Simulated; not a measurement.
# A sum rule for AgI

AgI, hexagonal, space group P6₃mc (No. 186); a = 4.590 Å and c = 7.520 Å. The program computed the response with PBE, from independent transitions between the bands, on a mesh of 9 × 9 × 5 k-points with the bands interpolated in between, with Gaussian lines of 0.17 eV full width. The field points across the optic axis.

All transitions between bands add to the electrons' share of the dielectric constant, ε∞, each weighted by the inverse of its energy.

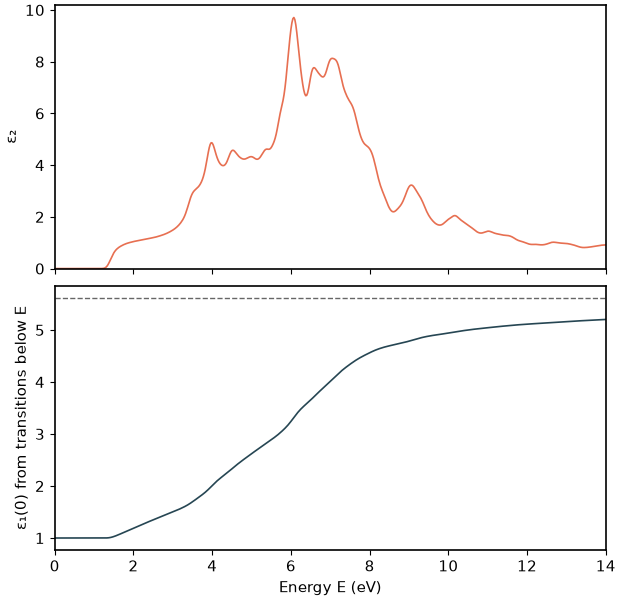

The lower curve adds up the transitions by ε₁(0) = 1 + (2/π) ∫ ε₂(E)/E dE, from zero to the energy on the axis. The dashed line marks where the run's own curve of ε₁ starts, 5.61. Half of what exceeds 1 is reached at 6.1 eV; transitions above 8 eV add 1.05. The integral ends at 5.20; the missing 0.41 belongs to transitions beyond the plot. Weighted with E instead of 1/E, the same integral counts electrons: up to 14 eV it comes to 8.4 electrons for each AgI.

Local fields, left out here, as a rule lower ε∞. Excitons are missing, so measured absorption is stronger near its onset. PBE as a rule gives too small a gap, while the missing spin–orbit coupling, sizeable for I, as a rule widens it.

The run (SCF, optical response and bands, PBE, AgI, 4 atoms, k-mesh 6×6×3, cutoff 420 eV, dense mesh 9×9×5) took 96 s on 4 threads of Arm Neoverse V1, shared host.
